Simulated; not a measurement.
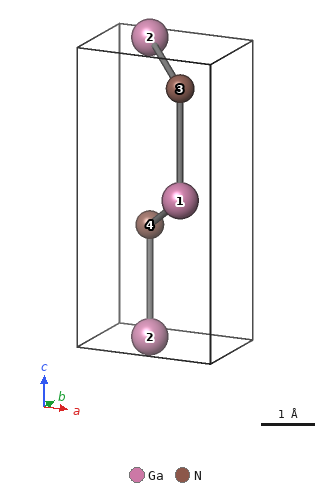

Fig. 1: The input geometry (ball-and-stick view of the cell of the calculation, seen slightly off an axis; atoms are numbered from 1 in the order of the input).

## Run report: GaN, geometry relaxation (part 1 of 2)

GaN (P6₃mc, 4 atoms in the cell), computed with DFT PBE, scalar-relativistic, plane waves, PAW, no spin polarisation.

The structure was made by swapping elements on the sites of another compound; it need not be a known phase. It belongs to a series of runs on one base structure; here: P -> N on all its sites, cell and atoms relaxed. Figures and captions count atoms from 1; the log counts them from 0 in places.

### The input
```yaml
crystal:
  lattice:
    - [3.47501117, 0.0, 0.0]
    - [-1.737505585, 3.0094479517, 0.0]
    - [0.0, 0.0, 5.7248278225]
  atoms:
    - { symbol: Ga, position: [0.6666666667, 0.3333333333, 0.4999503398] }
    - { symbol: Ga, position: [0.3333333333, 0.6666666667, -4.96602e-05] }
    - { symbol: "N", position: [0.6666666667, 0.3333333333, 0.8740496602] }
    - { symbol: "N", position: [0.3333333333, 0.6666666667, 0.3740496602] }
basis:
  ecutwfc: 420
kpoints:
  mp_grid: { grid: [6, 6, 4] }
hamiltonian:
  xc: pbe
scf:
  occupations: { method: gaussian, width: 0.1 }
output:
  forces: true
  stress: true
  eigenvalues: true
relax:
  adjacent_minimum: "off"
  f_tol: 0.05
  max_steps: 60
  cell: { stress_tol: 0.5 }
```

Hardware: 1 thread of Arm Neoverse V2, 24 GiB of memory available, shared host.

Run as:
```bash
dft run input.yaml --threads 1 --pin off --max-ram 2560MiB --backend cpu --events-out ev --progress --plain --runs-dir out
```

### The program's output
```
Engine: dft, aarch64-unknown-linux-gnu
Pseudopotentials: kind: paw
Pseudopotential: Ga, paw, valence charge 13, recommended cutoff 420 eV (normal), Ga.paw
Pseudopotential: N, paw, valence charge 5, recommended cutoff 420 eV (normal), N.paw
Functional definition: PBE
  parameter kappa = 0.804
  parameter beta = 0.06672455060314922
  exchange = pbe_x(kappa = kappa, mu = beta*pi^2/3)
  correlation = pbe_c(beta = beta)
Crystal: 4 atoms, lattice volume = 59.869 Å³
Basis set: ecut = 420 eV, 1141 PW (Γ), exchange–correlation on 48×48×80 points (8 copies of the dense FFT grid, shifted against one another)
Bands: 22, of which v1, the nominal top of the filled ones, is band 18 counted from 1 (17 counted from 0)
Symmetry: 12 space group operations
Space group: P63mc (ITA 186), of the structure as read, at distance tolerance 3.9e-5 Å
k-points: 21 of 144 (time reversal used)
Non-local potential: Ga, projectors of the file, l = 0: 2, l = 1: 2, l = 2: 3, l = 3: 1
Non-local potential: N, projectors of the file, l = 0: 2, l = 1: 2, l = 2: 1
PAW form: soft (Blöchl's): semilocal exchange-correlation on the pseudo side does not see the compensation charge
PAW one-centre angular grid: Ga, 590 points (default); XC on 64 Gauss nodes
PAW one-centre angular grid: N, 110 points (default); XC on 64 Gauss nodes
Initial density: superposition of atomic densities (neutral atoms: chi_scale 0, normalization atom), corrected by the library's trained network
Initial wavefunctions: pseudopotential atomic-orbital guess
Functional: x = pbe(κ = 0.804, μ = 0.2195149727645171), c = pbe(β = 0.06672455060314922)
SCF iter   1: F=—  HF=-8334.619312 eV  |F-HF|=—  |Δ(HF+E_count)|=         —  Δρ=1.46e-3  dr2=9.48e-4  ethr=1.77e-3  ⟨swp⟩=4.7  Hψ=1764  notcnv=0
preconditioner: auto → Resta (q_TF=auto, 2.507 Å⁻¹)  ε∞=4.7  [insulator: Δε(μ)=0.118 eV  Ē_g=14.886 eV  σ=0.100 eV  W_gap=0.58  n_scr=22 (ndim 8)  ℏωp=28.8 eV  f_vac=0.031  D(μ)=0.16/eV (n_scr^D=0)  ε∞_Penn≈4.7]
SCF iter   2: F=—  HF=-8334.619981 eV  |F-HF|=—  |Δ(HF+E_count)|=   6.70e-4  Δρ=5.13e-4  dr2=6.67e-5  ethr=2.63e-6  ⟨swp⟩=2.1  Hψ=874  notcnv=0
SCF iter   3: F=—  HF=-8334.620079 eV  |F-HF|=—  |Δ(HF+E_count)|=   9.74e-5  Δρ=2.26e-4  dr2=1.65e-5  ethr=1.85e-7  ⟨swp⟩=2.9  Hψ=858  notcnv=0
SCF iter   4: F=—  HF=-8334.620120 eV  |F-HF|=—  |Δ(HF+E_count)|=   4.08e-5  Δρ=4.46e-5  dr2=1.30e-6  ethr=4.58e-8  ⟨swp⟩=2.0  Hψ=838  notcnv=0
SCF iter   5: F=—  HF=-8334.620120 eV  |F-HF|=—  |Δ(HF+E_count)|=   5.96e-7  Δρ=3.08e-5  dr2=4.80e-7  ethr=3.61e-9  ⟨swp⟩=2.0  Hψ=841  notcnv=0
SCF iter   6: F=-8334.620121 eV  HF=-8334.620121 eV  |F-HF|=3.39e-8  |Δ(HF+E_count)|=   6.00e-7  Δρ=5.93e-6  dr2=2.63e-8  ethr=2.78e-10  ⟨swp⟩=2.7  Hψ=1889  notcnv=0
SCF 1 converged in 6 iterations: F = -8334.620121 eV  dr2 = 2.63e-8
  greatest PAW one-centre occupation: 0.995 electrons in one spin orbital (limit 2), on the Ga atom at site 1 (counted from 0), in its partial waves of l = 2
relax step   1: F+E_penalty+E_count = -8334.62012087 eV  Δ(F+E_penalty+E_count) = +0.000e0 eV  max|allowed force component| = 1.192e-1 eV/Å  Δτ_max = 0.0000 Å  P = -23.975 GPa  Ω = 59.869 Å³  (6 SCF iters, dr2 threshold 1.00e-7 eV, accepted)
Crystal: 4 atoms, lattice volume = 52.323 Å³
Basis set: ecut = 420 eV, 1039 PW (Γ), exchange–correlation on 48×48×80 points (8 copies of the dense FFT grid, shifted against one another)
Initial density: handed on by an earlier stage of this run
Initial wavefunctions: those handed on with the density
iter 1 solved again at ethr=6.51e-4 eV; its pass at ethr=3.10e-3 eV (dr2=2.35e-1 eV) is discarded
SCF iter   1: F=—  HF=-8335.637125 eV  |F-HF|=—  |Δ(HF+E_count)|=         —  Δρ=1.98e-2  dr2=2.36e-1  ethr=6.51e-4  ⟨swp⟩=1.0  Hψ=2462  notcnv=0
preconditioner: auto → Resta (q_TF=auto, 2.563 Å⁻¹)  ε∞=4.8  [insulator: Δε(μ)=1.156 eV  Ē_g=15.735 eV  σ=0.100 eV  W_gap=1.00  n_scr=22 (ndim 8)  ℏωp=30.8 eV  f_vac=0.005  D(μ)=0.00/eV (n_scr^D=0)  ε∞_Penn≈4.8]
SCF iter   2: F=—  HF=-8335.577397 eV  |F-HF|=—  |Δ(HF+E_count)|=   5.97e-2  Δρ=4.95e-3  dr2=1.08e-2  ethr=6.51e-4  ⟨swp⟩=2.0  Hψ=677  notcnv=0
SCF iter   3: F=—  HF=-8335.577596 eV  |F-HF|=—  |Δ(HF+E_count)|=   1.99e-4  Δρ=2.80e-3  dr2=4.14e-3  ethr=3.00e-5  ⟨swp⟩=1.0  Hψ=470  notcnv=0
SCF iter   4: F=—  HF=-8335.578678 eV  |F-HF|=—  |Δ(HF+E_count)|=   1.08e-3  Δρ=6.62e-4  dr2=2.56e-4  ethr=1.15e-5  ⟨swp⟩=2.6  Hψ=880  notcnv=0
SCF iter   5: F=—  HF=-8335.578550 eV  |F-HF|=—  |Δ(HF+E_count)|=   1.28e-4  Δρ=4.17e-4  dr2=5.19e-5  ethr=7.10e-7  ⟨swp⟩=2.0  Hψ=839  notcnv=0
SCF iter   6: F=—  HF=-8335.578629 eV  |F-HF|=—  |Δ(HF+E_count)|=   7.85e-5  Δρ=6.04e-5  dr2=1.96e-6  ethr=1.44e-7  ⟨swp⟩=2.6  Hψ=841  notcnv=0
SCF iter   7: F=-8335.578633 eV  HF=-8335.578633 eV  |F-HF|=1.73e-7  |Δ(HF+E_count)|=   3.95e-6  Δρ=1.28e-5  dr2=9.10e-8  ethr=1.11e-9  ⟨swp⟩=6.5  Hψ=2155  notcnv=0
SCF 2 converged in 7 iterations: F = -8335.578633 eV  dr2 = 9.10e-8
  greatest PAW one-centre occupation: 0.995 electrons in one spin orbital (limit 2), on the Ga atom at site 0 (counted from 0), in its partial waves of l = 2
relax step   2: F+E_penalty+E_count = -8335.57863289 eV  Δ(F+E_penalty+E_count) = -9.585e-1 eV  max|allowed force component| = 3.281e-2 eV/Å  Δτ_max = 0.0059 Å  P = -14.241 GPa  Ω = 52.323 Å³  energy of the carried Pulay correction = +1.723e-2 eV  (7 SCF iters, dr2 threshold 4.00e-7 eV, accepted)
Crystal: 4 atoms, lattice volume = 44.782 Å³
Basis set: ecut = 420 eV, 869 PW (Γ), exchange–correlation on 48×48×80 points (8 copies of the dense FFT grid, shifted against one another)
iter 1 solved again at ethr=1.00e-3 eV; its pass at ethr=3.10e-3 eV (dr2=3.61e-1 eV) is discarded
SCF iter   1: F=—  HF=-8335.880604 eV  |F-HF|=—  |Δ(HF+E_count)|=         —  Δρ=2.71e-2  dr2=3.63e-1  ethr=1.00e-3  ⟨swp⟩=1.0  Hψ=2551  notcnv=0
preconditioner: auto → Resta (q_TF=auto, 2.631 Å⁻¹)  ε∞=4.9  [insulator: Δε(μ)=2.227 eV  Ē_g=16.770 eV  σ=0.100 eV  W_gap=1.00  n_scr=22 (ndim 8)  ℏωp=33.3 eV  f_vac=0.000  D(μ)=0.00/eV (n_scr^D=0)  ε∞_Penn≈4.9]
SCF iter   2: F=—  HF=-8335.782499 eV  |F-HF|=—  |Δ(HF+E_count)|=   9.81e-2  Δρ=6.00e-3  dr2=1.71e-2  ethr=1.00e-3  ⟨swp⟩=2.0  Hψ=679  notcnv=0
SCF iter   3: F=—  HF=-8335.782425 eV  |F-HF|=—  |Δ(HF+E_count)|=   7.43e-5  Δρ=3.51e-3  dr2=4.91e-3  ethr=4.74e-5  ⟨swp⟩=1.3  Hψ=565  notcnv=0
SCF iter   4: F=—  HF=-8335.783815 eV  |F-HF|=—  |Δ(HF+E_count)|=   1.39e-3  Δρ=6.97e-4  dr2=2.05e-4  ethr=1.36e-5  ⟨swp⟩=2.7  Hψ=863  notcnv=0
SCF iter   5: F=—  HF=-8335.783727 eV  |F-HF|=—  |Δ(HF+E_count)|=   8.83e-5  Δρ=4.18e-4  dr2=4.24e-5  ethr=5.69e-7  ⟨swp⟩=2.0  Hψ=837  notcnv=0
SCF iter   6: F=—  HF=-8335.783799 eV  |F-HF|=—  |Δ(HF+E_count)|=   7.21e-5  Δρ=6.80e-5  dr2=1.76e-6  ethr=1.18e-7  ⟨swp⟩=2.0  Hψ=815  notcnv=0
SCF iter   7: F=-8335.783802 eV  HF=-8335.783802 eV  |F-HF|=1.07e-7  |Δ(HF+E_count)|=   3.27e-6  Δρ=1.39e-5  dr2=8.33e-8  ethr=1.11e-9  ⟨swp⟩=6.5  Hψ=2220  notcnv=0
SCF 3 converged in 7 iterations: F = -8335.783802 eV  dr2 = 8.33e-8
relax step   3: F+E_penalty+E_count = -8335.78380225 eV  Δ(F+E_penalty+E_count) = -2.052e-1 eV  max|allowed force component| = 1.143e-2 eV/Å  Δτ_max = 0.0001 Å  P = +9.806 GPa  Ω = 44.782 Å³  energy of the carried Pulay correction = +3.693e-2 eV  (7 SCF iters, dr2 threshold 4.00e-7 eV, accepted)
Crystal: 4 atoms, lattice volume = 47.339 Å³
Basis set: ecut = 420 eV, 941 PW (Γ), exchange–correlation on 48×48×80 points (8 copies of the dense FFT grid, shifted against one another)
iter 1 solved again at ethr=1.69e-4 eV; its pass at ethr=3.10e-3 eV (dr2=6.10e-2 eV) is discarded
SCF iter   1: F=—  HF=-8335.860431 eV  |F-HF|=—  |Δ(HF+E_count)|=         —  Δρ=1.07e-2  dr2=6.17e-2  ethr=1.69e-4  ⟨swp⟩=1.0  Hψ=2473  notcnv=0
preconditioner: auto → Resta (q_TF=auto, 2.607 Å⁻¹)  ε∞=4.9  [insulator: Δε(μ)=1.596 eV  Ē_g=16.333 eV  σ=0.100 eV  W_gap=1.00  n_scr=22 (ndim 8)  ℏωp=32.4 eV  f_vac=0.019  D(μ)=0.00/eV (n_scr^D=0)  ε∞_Penn≈4.9]
SCF iter   2: F=—  HF=-8335.844407 eV  |F-HF|=—  |Δ(HF+E_count)|=   1.60e-2  Δρ=2.30e-3  dr2=2.59e-3  ethr=1.69e-4  ⟨swp⟩=2.0  Hψ=678  notcnv=0
SCF iter   3: F=—  HF=-8335.844599 eV  |F-HF|=—  |Δ(HF+E_count)|=   1.92e-4  Δρ=1.39e-3  dr2=8.37e-4  ethr=7.20e-6  ⟨swp⟩=1.0  Hψ=480  notcnv=0
SCF iter   4: F=—  HF=-8335.844953 eV  |F-HF|=—  |Δ(HF+E_count)|=   3.54e-4  Δρ=3.57e-4  dr2=5.50e-5  ethr=2.32e-6  ⟨swp⟩=2.9  Hψ=922  notcnv=0
SCF iter   5: F=—  HF=-8335.844928 eV  |F-HF|=—  |Δ(HF+E_count)|=   2.44e-5  Δρ=1.68e-4  dr2=8.29e-6  ethr=1.53e-7  ⟨swp⟩=2.0  Hψ=838  notcnv=0
SCF iter   6: F=-8335.844944 eV  HF=-8335.844944 eV  |F-HF|=4.66e-7  |Δ(HF+E_count)|=   1.52e-5  Δρ=2.43e-5  dr2=2.41e-7  ethr=1.11e-9  ⟨swp⟩=4.2  Hψ=2512  notcnv=0
SCF 4 converged in 6 iterations: F = -8335.844944 eV  dr2 = 2.41e-7
relax step   4: F+E_penalty+E_count = -8335.84494409 eV  Δ(F+E_penalty+E_count) = -6.114e-2 eV  max|allowed force component| = 4.929e-3 eV/Å  Δτ_max = 0.0021 Å  P = -0.760 GPa  Ω = 47.339 Å³  energy of the carried Pulay correction = +2.994e-2 eV  (6 SCF iters, dr2 threshold 4.00e-7 eV, accepted)
Crystal: 4 atoms, lattice volume = 47.129 Å³
iter 1 solved again at ethr=9.73e-7 eV; its pass at ethr=3.10e-3 eV (dr2=3.50e-4 eV) is discarded
SCF iter   1: F=—  HF=-8335.846097 eV  |F-HF|=—  |Δ(HF+E_count)|=         —  Δρ=8.17e-4  dr2=3.54e-4  ethr=9.73e-7  ⟨swp⟩=2.0  Hψ=2158  notcnv=0
preconditioner: auto → Resta (q_TF=auto, 2.609 Å⁻¹)  ε∞=4.9  [insulator: Δε(μ)=1.704 eV  Ē_g=16.370 eV  σ=0.100 eV  W_gap=1.00  n_scr=22 (ndim 8)  ℏωp=32.5 eV  f_vac=0.011  D(μ)=0.00/eV (n_scr^D=0)  ε∞_Penn≈4.9]
SCF iter   2: F=—  HF=-8335.846010 eV  |F-HF|=—  |Δ(HF+E_count)|=   8.73e-5  Δρ=1.84e-4  dr2=1.55e-5  ethr=9.73e-7  ⟨swp⟩=2.0  Hψ=595  notcnv=0
SCF iter   3: F=—  HF=-8335.846010 eV  |F-HF|=—  |Δ(HF+E_count)|=   4.01e-7  Δρ=1.08e-4  dr2=4.62e-6  ethr=4.32e-8  ⟨swp⟩=1.5  Hψ=625  notcnv=0
SCF iter   4: F=-8335.846011 eV  HF=-8335.846011 eV  |F-HF|=1.06e-7  |Δ(HF+E_count)|=   1.21e-6  Δρ=1.79e-5  dr2=1.44e-7  ethr=1.11e-9  ⟨swp⟩=3.0  Hψ=1964  notcnv=0
SCF 5 converged in 4 iterations: F = -8335.846011 eV  dr2 = 1.44e-7
relax step   5: F+E_penalty+E_count = -8335.84601136 eV  Δ(F+E_penalty+E_count) = -1.067e-3 eV  max|allowed force component| = 2.741e-4 eV/Å  Δτ_max = 0.0003 Å  P = -0.003 GPa  Ω = 47.129 Å³  energy of the carried Pulay correction = +3.050e-2 eV  (4 SCF iters, dr2 threshold 4.00e-7 eV, accepted)
Basis set: ecut = 420 eV, 941 PW (Γ), exchange–correlation on 48×48×72 points (8 copies of the dense FFT grid, shifted against one another)
Initial wavefunctions: pseudopotential atomic-orbital guess (no wavefunctions were taken with the density)
iter 1 solved again at ethr=1.18e-7 eV; its pass at ethr=3.10e-3 eV (dr2=4.24e-5 eV) is discarded
SCF iter   1: F=—  HF=-8335.832485 eV  |F-HF|=—  |Δ(HF+E_count)|=         —  Δρ=7.06e-4  dr2=4.23e-5  ethr=1.18e-7  ⟨swp⟩=3.0  Hψ=2969  notcnv=0
preconditioner: auto → Resta (q_TF=auto, 2.609 Å⁻¹)  ε∞=4.9  [insulator: Δε(μ)=1.697 eV  Ē_g=16.370 eV  σ=0.100 eV  W_gap=1.00  n_scr=22 (ndim 8)  ℏωp=32.5 eV  f_vac=0.012  D(μ)=0.00/eV (n_scr^D=0)  ε∞_Penn≈4.9]
SCF iter   2: F=—  HF=-8335.832544 eV  |F-HF|=—  |Δ(HF+E_count)|=   5.91e-5  Δρ=4.64e-4  dr2=3.15e-5  ethr=1.17e-7  ⟨swp⟩=2.0  Hψ=836  notcnv=0
SCF iter   3: F=—  HF=-8335.832581 eV  |F-HF|=—  |Δ(HF+E_count)|=   3.69e-5  Δρ=1.18e-4  dr2=1.41e-6  ethr=8.74e-8  ⟨swp⟩=2.2  Hψ=783  notcnv=0
SCF iter   4: F=—  HF=-8335.832583 eV  |F-HF|=—  |Δ(HF+E_count)|=   1.41e-6  Δρ=1.48e-5  dr2=5.14e-8  ethr=3.91e-9  ⟨swp⟩=2.0  Hψ=840  notcnv=0
SCF iter   5: F=—  HF=-8335.832583 eV  |F-HF|=—  |Δ(HF+E_count)|=   1.52e-7  Δρ=7.53e-6  dr2=1.49e-8  ethr=1.43e-10  ⟨swp⟩=2.0  Hψ=840  notcnv=0
SCF iter   6: F=-8335.832583 eV  HF=-8335.832583 eV  |F-HF|=1.03e-9  |Δ(HF+E_count)|=   9.30e-9  Δρ=2.42e-6  dr2=5.50e-10  ethr=1.11e-11  ⟨swp⟩=2.5  Hψ=1824  notcnv=0
SCF 6 converged in 6 iterations: F = -8335.832583 eV  dr2 = 5.50e-10
relax step   6: F+E_penalty+E_count = -8335.83258270 eV  Δ(F+E_penalty+E_count) = +1.343e-2 eV  max|allowed force component| = 2.758e-4 eV/Å  Δτ_max = 0.0000 Å  P = -0.381 GPa  Ω = 47.129 Å³  stress off target by 3.84e-1 GPa  SCF on the basis re-selected at this cell (its energy is not comparable with the rows above)  (6 SCF iters)
```

Cost: the PBE cell relaxation behind this (4 atoms in its input) needed 15 s on one thread of Arm Neoverse V2. The machine was shared, so the time is rough. The program was a development build.
